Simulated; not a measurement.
# Run report: SnC2, geometry relaxation (part 1 of 2)

- system: SnC2 (I4/mmm, 3 atoms in the cell)
- method: DFT PBEsol, scalar-relativistic, plane waves, PAW, no spin polarisation

The structure was made by swapping elements on the sites of another compound; it need not be a known phase. It belongs to a series of runs on one base structure; here: Sr -> Sn on all its sites, cell and atoms relaxed.

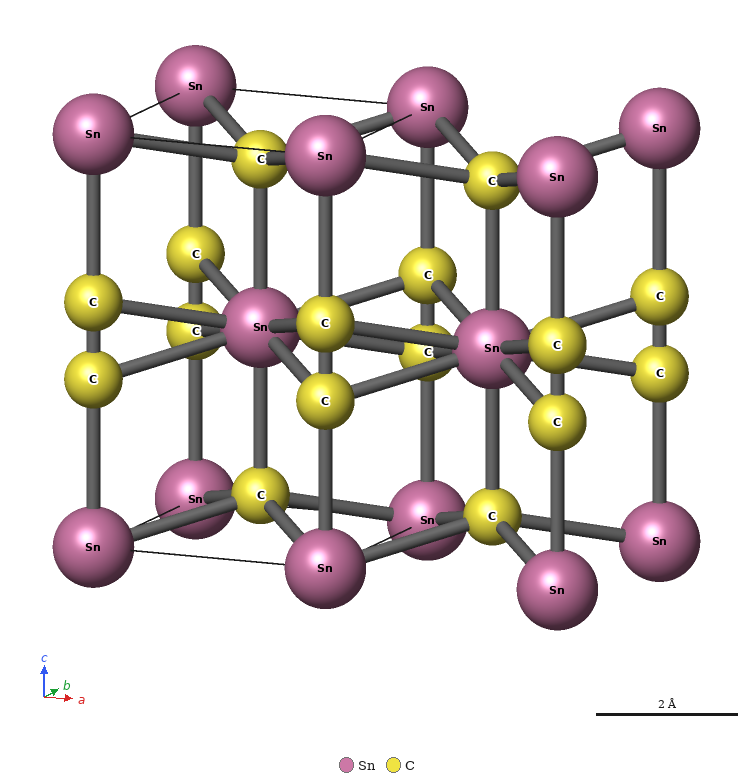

Fig. 1: The structure as given in the input (ball-and-stick view of the cell 2 times as large as that of the calculation, set on its symmetry axes, repeated 2 × 1 × 1, seen slightly off an axis). An atom can appear more than once, as a periodic image.

Results in brief:

| quantity | value |
| --- | --- |
| outcome | converged |
| space group (tolerance 0.01 Å) | I4/mmm (139) |
| electrons treated | 22 |
| free energy | −6438.7970 eV |
| Fermi energy | 7.880 eV |
| gap on the k-point mesh | 0.47 eV |
| pressure | 0.06 GPa |
| final volume | 51.73 Å³ |
| largest force (length of the vector) at the end | 0.020 eV/Å |
| final cell | a = 4.310 Å, b = 4.310 Å, c = 4.310 Å, α = 124.97°, β = 124.97°, γ = 81.59° |
| hardware | 1 thread of Intel Xeon @ 2.50GHz (Skylake/Cascade Lake), 16 GiB of memory available, shared host |
| wall time | 21 s |
| peak memory | 0.42 GiB |

Input file:
```yaml
crystal:
  lattice:
    - [-1.8070226558, 1.8070226558, 3.0091273837]
    - [1.8070226558, -1.8070226558, 3.0091273837]
    - [1.8070226558, 1.8070226558, -3.0091273837]
  atoms:
    - { symbol: Sn, position: [0.0, 0.0, 0.0] }
    - { symbol: C, position: [0.4065837145, 0.4065837145, 0.0] }
    - { symbol: C, position: [0.5934162855, 0.5934162855, 0.0] }
basis:
  ecutwfc: 420
kpoints:
  mp_grid: { grid: [8, 8, 8] }
hamiltonian:
  xc: pbesol
scf:
  occupations: { method: gaussian, width: 0.1 }
output:
  forces: true
  stress: true
  eigenvalues: true
relax:
  adjacent_minimum: "off"
  f_tol: 0.05
  max_steps: 60
  cell: { stress_tol: 0.5 }
```

Launch command:
```bash
dft run input.yaml --threads 1 --pin off --max-ram 2560MiB --backend cpu --events-out ev --progress --plain --runs-dir out
```

Log:
```
Engine: dft, x86_64-unknown-linux-gnu
Pseudopotentials: kind: paw
Pseudopotential: Sn, paw, valence charge 14, recommended cutoff 420 eV (normal), Sn.paw
Pseudopotential: C, paw, valence charge 4, recommended cutoff 420 eV (normal), C.paw
Functional definition: PBEsol
  exchange = pbesol_x
  correlation = pbesol_c
Crystal: 3 atoms, lattice volume = 39.303 Å³
Basis set: ecut = 420 eV, 767 PW (Γ), exchange–correlation on 54×54×54 points (8 copies of the dense FFT grid, shifted against one another)
Bands: 15, of which v1, the nominal top of the filled ones, is band 11 counted from 1 (10 counted from 0)
Symmetry: 16 space group operations
Space group: I4/mmm (ITA 139), of the structure as read, at distance tolerance 3.4e-5 Å
k-points: 59 of 512
Non-local potential: Sn, projectors of the file, l = 0: 2, l = 1: 2, l = 2: 2, l = 3: 2
Non-local potential: C, projectors of the file, l = 0: 2, l = 1: 2, l = 2: 1
PAW form: soft (Blöchl's): semilocal exchange-correlation on the pseudo side does not see the compensation charge
PAW frozen core: Sn, regenerated for the run's functional, and the local potential with it (the file was generated under x = pbe(κ = 0.804, μ = 0.2195149727645171), c = pbe(β = 0.06672455060314922))
PAW frozen core: C, regenerated for the run's functional, and the local potential with it (the file was generated under x = pbe(κ = 0.804, μ = 0.2195149727645171), c = pbe(β = 0.06672455060314922))
PAW one-centre angular grid: Sn, 590 points (default); XC on 64 Gauss nodes
PAW one-centre angular grid: C, 110 points (default); XC on 64 Gauss nodes
Initial density: superposition of atomic densities (neutral atoms: chi_scale 0, normalization atom), corrected by the library's trained network
Initial wavefunctions: pseudopotential atomic-orbital guess
Functional: x = pbesol(κ = 0.804, μ = 0.12345679012345678), c = pbesol(β = 0.046)
SCF iter   1: F=—  HF=-6437.103763 eV  |F-HF|=—  |Δ(HF+E_count)|=         —  Δρ=1.38e-2  dr2=6.26e-2  ethr=1.77e-3  ⟨swp⟩=5.4  Hψ=4763  notcnv=0
preconditioner: auto → Kerker (q_TF=auto, 2.477 Å⁻¹)  [metal: Δε(μ)=0.061 eV  Ē_g=17.362 eV  σ=0.100 eV  W_gap=0.31  n_scr=14 (ndim 8)  ℏωp=27.8 eV  f_vac=0.000  D(μ)=0.45/eV (n_scr^D=0)]
SCF iter   2: F=—  HF=-6437.088155 eV  |F-HF|=—  |Δ(HF+E_count)|=   1.56e-2  Δρ=7.58e-3  dr2=1.88e-2  ethr=2.84e-4  ⟨swp⟩=1.0  Hψ=1359  notcnv=0
SCF iter   3: F=—  HF=-6437.082169 eV  |F-HF|=—  |Δ(HF+E_count)|=   5.99e-3  Δρ=1.13e-3  dr2=6.23e-4  ethr=8.54e-5  ⟨swp⟩=2.0  Hψ=1103  notcnv=0
SCF iter   4: F=—  HF=-6437.082035 eV  |F-HF|=—  |Δ(HF+E_count)|=   1.34e-4  Δρ=3.35e-4  dr2=5.27e-5  ethr=2.83e-6  ⟨swp⟩=2.9  Hψ=1542  notcnv=0
SCF iter   5: F=—  HF=-6437.082016 eV  |F-HF|=—  |Δ(HF+E_count)|=   1.87e-5  Δρ=9.97e-5  dr2=5.88e-6  ethr=2.40e-7  ⟨swp⟩=2.4  Hψ=1346  notcnv=0
SCF iter   6: F=—  HF=-6437.082016 eV  |F-HF|=—  |Δ(HF+E_count)|=   1.36e-7  Δρ=2.84e-5  dr2=3.42e-7  ethr=2.67e-8  ⟨swp⟩=2.8  Hψ=1535  notcnv=0
SCF iter   7: F=-6437.082016 eV  HF=-6437.082016 eV  |F-HF|=1.24e-9  |Δ(HF+E_count)|=   1.70e-7  Δρ=4.48e-6  dr2=7.53e-9  ethr=4.55e-10  ⟨swp⟩=6.1  Hψ=3916  notcnv=0
SCF 1 converged in 7 iterations: F = -6437.082016 eV  dr2 = 7.53e-9
  greatest PAW one-centre occupation: 0.994 electrons in one spin orbital (limit 2), on the Sn atom at site 0 (counted from 0), in its partial waves of l = 2
relax step   1: F+E_penalty+E_count = -6437.08201619 eV  Δ(F+E_penalty+E_count) = +0.000e0 eV  max|allowed force component| = 1.600e1 eV/Å  Δτ_max = 0.0000 Å  P = +46.565 GPa  Ω = 39.303 Å³  (7 SCF iters, dr2 threshold 1.00e-7 eV, accepted)
Crystal: 3 atoms, lattice volume = 45.337 Å³
Basis set: ecut = 420 eV, 887 PW (Γ), exchange–correlation on 54×54×54 points (8 copies of the dense FFT grid, shifted against one another)
Initial density: handed on by an earlier stage of this run
Initial wavefunctions: those handed on with the density
SCF iter   1: F=—  HF=-6439.077638 eV  |F-HF|=—  |Δ(HF+E_count)|=         —  Δρ=5.06e-2  dr2=1.40e0  ethr=3.10e-3  ⟨swp⟩=7.0  Hψ=5437  notcnv=0
preconditioner: auto → none  [insulator: Δε(μ)=0.152 eV  Ē_g=16.546 eV  σ=0.100 eV  W_gap=0.59  n_scr=14 (ndim 8)  ℏωp=25.9 eV  f_vac=0.002  D(μ)=0.36/eV (n_scr^D=0)  ε∞_Penn≈3.4]
SCF iter   2: F=—  HF=-6438.658070 eV  |F-HF|=—  |Δ(HF+E_count)|=   4.20e-1  Δρ=1.75e-2  dr2=1.72e-1  ethr=3.10e-3  ⟨swp⟩=2.1  Hψ=1842  notcnv=0
SCF iter   3: F=—  HF=-6438.606254 eV  |F-HF|=—  |Δ(HF+E_count)|=   5.18e-2  Δρ=1.71e-3  dr2=7.61e-4  ethr=7.83e-4  ⟨swp⟩=2.0  Hψ=1475  notcnv=0
SCF iter   4: F=—  HF=-6438.606413 eV  |F-HF|=—  |Δ(HF+E_count)|=   1.59e-4  Δρ=3.80e-4  dr2=4.98e-5  ethr=3.46e-6  ⟨swp⟩=2.0  Hψ=1600  notcnv=0
SCF iter   5: F=—  HF=-6438.606447 eV  |F-HF|=—  |Δ(HF+E_count)|=   3.44e-5  Δρ=6.81e-5  dr2=8.39e-7  ethr=2.26e-7  ⟨swp⟩=2.1  Hψ=1526  notcnv=0
SCF iter   6: F=-6438.606449 eV  HF=-6438.606449 eV  |F-HF|=1.11e-7  |Δ(HF+E_count)|=   1.26e-6  Δρ=1.80e-5  dr2=3.44e-8  ethr=1.36e-9  ⟨swp⟩=6.8  Hψ=4237  notcnv=0
SCF 2 converged in 6 iterations: F = -6438.606449 eV  dr2 = 3.44e-8
relax step   2: F+E_penalty+E_count = -6438.60644866 eV  Δ(F+E_penalty+E_count) = -1.524e0 eV  max|allowed force component| = 1.033e0 eV/Å  Δτ_max = 0.0365 Å  P = +9.325 GPa  Ω = 45.337 Å³  energy of the carried Pulay correction = -1.129e-2 eV  (6 SCF iters, dr2 threshold 3.00e-7 eV, accepted)
Crystal: 3 atoms, lattice volume = 50.044 Å³
Basis set: ecut = 420 eV, 991 PW (Γ), exchange–correlation on 54×54×54 points (8 copies of the dense FFT grid, shifted against one another)
iter 1 solved again at ethr=2.09e-4 eV; its pass at ethr=3.10e-3 eV (dr2=4.60e-2 eV) is discarded
SCF iter   1: F=—  HF=-6438.749941 eV  |F-HF|=—  |Δ(HF+E_count)|=         —  Δρ=8.59e-3  dr2=4.56e-2  ethr=2.09e-4  ⟨swp⟩=1.0  Hψ=6084  notcnv=0
preconditioner: auto → none  [insulator: Δε(μ)=0.144 eV  Ē_g=16.246 eV  σ=0.100 eV  W_gap=0.68  n_scr=14 (ndim 8)  ℏωp=24.6 eV  f_vac=0.004  D(μ)=0.07/eV (n_scr^D=0)  ε∞_Penn≈3.3]
SCF iter   2: F=—  HF=-6438.736714 eV  |F-HF|=—  |Δ(HF+E_count)|=   1.32e-2  Δρ=3.01e-3  dr2=5.27e-3  ethr=2.07e-4  ⟨swp⟩=2.2  Hψ=1122  notcnv=0
SCF iter   3: F=—  HF=-6438.735320 eV  |F-HF|=—  |Δ(HF+E_count)|=   1.39e-3  Δρ=4.02e-4  dr2=2.75e-5  ethr=2.40e-5  ⟨swp⟩=2.0  Hψ=1238  notcnv=0
SCF iter   4: F=—  HF=-6438.735336 eV  |F-HF|=—  |Δ(HF+E_count)|=   1.59e-5  Δρ=7.34e-5  dr2=1.42e-6  ethr=1.25e-7  ⟨swp⟩=2.3  Hψ=1581  notcnv=0
iter 5 did not close the SCF: its close was put off for the readings that it lacked (scf_convergence_deferred on its scf_iter line)
SCF iter   5: F=-6438.735337 eV  HF=-6438.735337 eV  |F-HF|=1.52e-8  |Δ(HF+E_count)|=   6.68e-7  Δρ=8.66e-6  dr2=2.40e-8  ethr=6.45e-9  ⟨swp⟩=2.0  Hψ=1531  notcnv=0
SCF iter   6: F=-6438.735337 eV  HF=-6438.735337 eV  |F-HF|=4.00e-10  |Δ(HF+E_count)|=   2.05e-8  Δρ=1.26e-6  dr2=5.69e-10  ethr=1.09e-10  ⟨swp⟩=2.3  Hψ=3004  notcnv=0
SCF 3 converged in 6 iterations: F = -6438.735337 eV  dr2 = 5.69e-10
  greatest PAW one-centre occupation: 0.993 electrons in one spin orbital (limit 2), on the Sn atom at site 0 (counted from 0), in its partial waves of l = 2
relax step   3: F+E_penalty+E_count = -6438.73533674 eV  Δ(F+E_penalty+E_count) = -1.289e-1 eV  max|allowed force component| = 4.834e-1 eV/Å  Δτ_max = 0.0098 Å  P = +1.827 GPa  Ω = 50.044 Å³  energy of the carried Pulay correction = -1.904e-2 eV  (6 SCF iters, dr2 threshold 3.00e-7 eV, accepted)
Crystal: 3 atoms, lattice volume = 50.892 Å³
iter 1 solved again at ethr=1.53e-5 eV; its pass at ethr=3.10e-3 eV (dr2=3.36e-3 eV) is discarded
SCF iter   1: F=—  HF=-6438.740115 eV  |F-HF|=—  |Δ(HF+E_count)|=         —  Δρ=2.43e-3  dr2=3.46e-3  ethr=1.53e-5  ⟨swp⟩=1.9  Hψ=5889  notcnv=0
preconditioner: auto → none  [insulator: Δε(μ)=0.319 eV  Ē_g=16.199 eV  σ=0.100 eV  W_gap=0.97  n_scr=14 (ndim 8)  ℏωp=24.4 eV  f_vac=0.002  D(μ)=0.01/eV (n_scr^D=0)  ε∞_Penn≈3.3]
SCF iter   2: F=—  HF=-6438.739057 eV  |F-HF|=—  |Δ(HF+E_count)|=   1.06e-3  Δρ=8.42e-4  dr2=3.91e-4  ethr=1.53e-5  ⟨swp⟩=2.2  Hψ=1129  notcnv=0
SCF iter   3: F=—  HF=-6438.738943 eV  |F-HF|=—  |Δ(HF+E_count)|=   1.14e-4  Δρ=8.88e-5  dr2=1.51e-6  ethr=1.78e-6  ⟨swp⟩=2.0  Hψ=1238  notcnv=0
SCF iter   4: F=—  HF=-6438.738943 eV  |F-HF|=—  |Δ(HF+E_count)|=   6.89e-7  Δρ=2.58e-5  dr2=1.55e-7  ethr=6.86e-9  ⟨swp⟩=2.1  Hψ=1530  notcnv=0
iter 5 did not close the SCF: its close was put off for the readings that it lacked (scf_convergence_deferred on its scf_iter line)
SCF iter   5: F=-6438.738944 eV  HF=-6438.738944 eV  |F-HF|=1.94e-9  |Δ(HF+E_count)|=   1.53e-7  Δρ=2.68e-6  dr2=1.73e-9  ethr=7.06e-10  ⟨swp⟩=2.9  Hψ=1579  notcnv=0
SCF iter   6: F=-6438.738944 eV  HF=-6438.738944 eV  |F-HF|=4.55e-11  |Δ(HF+E_count)|=   2.40e-9  Δρ=3.66e-7  dr2=4.02e-11  ethr=7.85e-12  ⟨swp⟩=1.1  Hψ=2659  notcnv=0
the search or the solves at the SCF's close seem to have found levels that the self-consistency loop had missed (the run counts 1). By its estimate they hold under 1e-12 electrons; where the run keeps them, the occupations were computed again with them
SCF 4 converged in 6 iterations: F = -6438.738944 eV  dr2 = 4.02e-11
relax step   4: F+E_penalty+E_count = -6438.73894353 eV  Δ(F+E_penalty+E_count) = -3.607e-3 eV  max|allowed force component| = 1.345e-1 eV/Å  Δτ_max = 0.0016 Å  P = +0.086 GPa  Ω = 50.892 Å³  energy of the carried Pulay correction = -2.035e-2 eV  (6 SCF iters, dr2 threshold 3.00e-7 eV, accepted)
Crystal: 3 atoms, lattice volume = 50.841 Å³
iter 1 solved again at ethr=2.13e-7 eV; its pass at ethr=3.10e-3 eV (dr2=4.68e-5 eV) is discarded
SCF iter   1: F=—  HF=-6438.739171 eV  |F-HF|=—  |Δ(HF+E_count)|=         —  Δρ=3.05e-4  dr2=5.02e-5  ethr=2.13e-7  ⟨swp⟩=2.9  Hψ=5965  notcnv=0
preconditioner: auto → none  [insulator: Δε(μ)=0.317 eV  Ē_g=16.203 eV  σ=0.100 eV  W_gap=0.97  n_scr=14 (ndim 8)  ℏωp=24.4 eV  f_vac=0.000  D(μ)=0.01/eV (n_scr^D=0)  ε∞_Penn≈3.3]
SCF iter   2: F=—  HF=-6438.739158 eV  |F-HF|=—  |Δ(HF+E_count)|=   1.28e-5  Δρ=1.14e-4  dr2=6.15e-6  ethr=2.13e-7  ⟨swp⟩=2.1  Hψ=1071  notcnv=0
iter 3 did not close the SCF: its close was put off for the readings that it lacked (scf_convergence_deferred on its scf_iter line)
SCF iter   3: F=-6438.739157 eV  HF=-6438.739157 eV  |F-HF|=2.20e-8  |Δ(HF+E_count)|=   1.42e-6  Δρ=1.25e-5  dr2=3.07e-8  ethr=2.79e-8  ⟨swp⟩=2.0  Hψ=1238  notcnv=0
iter 4 did not close the SCF: its close was put off for the readings that it lacked (scf_convergence_deferred on its scf_iter line)
SCF iter   4: F=-6438.739157 eV  HF=-6438.739157 eV  |F-HF|=1.04e-10  |Δ(HF+E_count)|=   2.29e-8  Δρ=2.05e-6  dr2=1.30e-9  ethr=1.40e-10  ⟨swp⟩=2.7  Hψ=1617  notcnv=0
iter 5 did not close the SCF: its close was put off for the readings that it lacked (scf_convergence_deferred on its scf_iter line)
SCF iter   5: F=-6438.739157 eV  HF=-6438.739157 eV  |F-HF|=6.82e-11  |Δ(HF+E_count)|=  5.95e-10  Δρ=4.13e-7  dr2=2.73e-11  ethr=5.93e-12  ⟨swp⟩=2.0  Hψ=1532  notcnv=0
SCF iter   6: F=-6438.739157 eV  HF=-6438.739157 eV  |F-HF|=2.73e-12  |Δ(HF+E_count)|=  7.55e-11  Δρ=7.69e-8  dr2=1.67e-12  ethr=1.00e-12  ⟨swp⟩=1.0  Hψ=2020  notcnv=0
SCF 5 converged in 6 iterations: F = -6438.739157 eV  dr2 = 1.67e-12
relax step   5: F+E_penalty+E_count = -6438.73915689 eV  Δ(F+E_penalty+E_count) = -2.134e-4 eV  max|allowed force component| = 1.878e-2 eV/Å  Δτ_max = 0.0007 Å  P = +0.012 GPa  Ω = 50.841 Å³  energy of the carried Pulay correction = -2.027e-2 eV  (6 SCF iters, dr2 threshold 3.00e-7 eV, accepted)
Basis set: ecut = 420 eV, 991 PW (Γ), exchange–correlation on 60×60×60 points (8 copies of the dense FFT grid, shifted against one another)
Initial wavefunctions: pseudopotential atomic-orbital guess (no wavefunctions were taken with the density)
iter 1 solved again at ethr=1.38e-6 eV; its pass at ethr=3.10e-3 eV (dr2=3.03e-4 eV) is discarded
SCF iter   1: F=—  HF=-6438.793514 eV  |F-HF|=—  |Δ(HF+E_count)|=         —  Δρ=1.67e-3  dr2=3.15e-4  ethr=1.38e-6  ⟨swp⟩=2.7  Hψ=6803  notcnv=0
preconditioner: auto → none  [insulator: Δε(μ)=0.321 eV  Ē_g=16.197 eV  σ=0.100 eV  W_gap=0.98  n_scr=14 (ndim 8)  ℏωp=24.4 eV  f_vac=0.001  D(μ)=0.01/eV (n_scr^D=0)  ε∞_Penn≈3.3]
SCF iter   2: F=—  HF=-6438.793679 eV  |F-HF|=—  |Δ(HF+E_count)|=   1.66e-4  Δρ=7.99e-4  dr2=5.12e-5  ethr=1.38e-6  ⟨swp⟩=2.3  Hψ=1144  notcnv=0
SCF iter   3: F=—  HF=-6438.793758 eV  |F-HF|=—  |Δ(HF+E_count)|=   7.83e-5  Δρ=9.69e-5  dr2=7.57e-7  ethr=2.33e-7  ⟨swp⟩=2.0  Hψ=1239  notcnv=0
SCF iter   4: F=—  HF=-6438.793760 eV  |F-HF|=—  |Δ(HF+E_count)|=   2.56e-6  Δρ=4.18e-6  dr2=3.78e-9  ethr=3.44e-9  ⟨swp⟩=2.0  Hψ=1239  notcnv=0
iter 5 did not close the SCF: its close was put off for the readings that it lacked (scf_convergence_deferred on its scf_iter line)
SCF iter   5: F=-6438.793760 eV  HF=-6438.793760 eV  |F-HF|=1.10e-10  |Δ(HF+E_count)|=  8.46e-11  Δρ=1.06e-6  dr2=1.82e-10  ethr=1.72e-11  ⟨swp⟩=2.0  Hψ=1533  notcnv=0
SCF iter   6: F=-6438.793760 eV  HF=-6438.793760 eV  |F-HF|=3.64e-12  |Δ(HF+E_count)|=  1.38e-10  Δρ=1.63e-7  dr2=4.17e-12  ethr=1.00e-12  ⟨swp⟩=2.3  Hψ=3112  notcnv=0
SCF 6 converged in 6 iterations: F = -6438.793760 eV  dr2 = 4.17e-12
```
